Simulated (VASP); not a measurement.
# Counting the atoms in a cell of Ni₃Si

Ni₃Si, cubic, space group Pm3̄m (No. 221), with a = 3.425 Å. The picture shows the structure after relaxing cell and atoms with PBEsol with D3(BJ) dispersion in VASP.

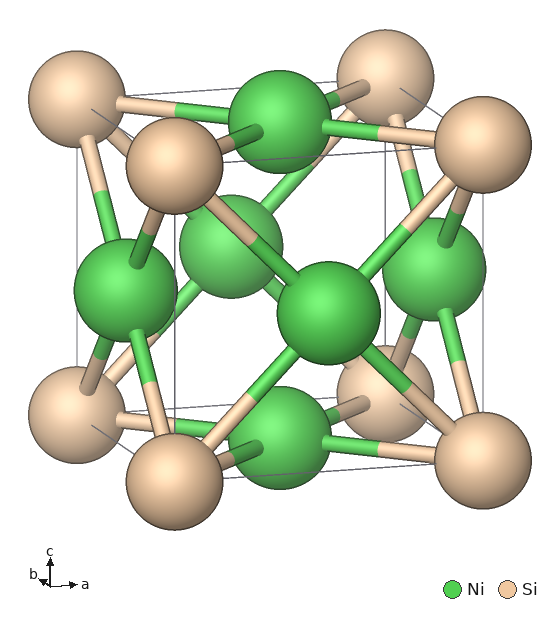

An atom on a face belongs half to this cell, one on an edge a quarter and one at a corner an eighth, since the neighbouring cells share it. That gives:

| element | place | drawn | share of each | atoms |
| --- | --- | --- | --- | --- |
| Ni | on a face | 6 | 1/2 | 3 |
| Si | at a corner | 8 | 1/8 | 1 |

So the cell holds 3 Ni and 1 Si, which is one formula unit of Ni₃Si.

Its volume is 40.18 Å³ and the atoms in it weigh 204.17 u, so the density is 204.17 × 1.6605 / 40.18 = 8.44 g/cm³.

The relaxed cell's volume is 9.6 % smaller than the measured one.

The run (VASP, cell relaxation, PBEsol+D3(BJ), spin-polarised, SiNi3, 4 atoms, k-mesh 7×7×7, cutoff 400 eV) took 18 s on 8 MPI ranks of AMD EPYC 7R43 (Zen 3), shared host.
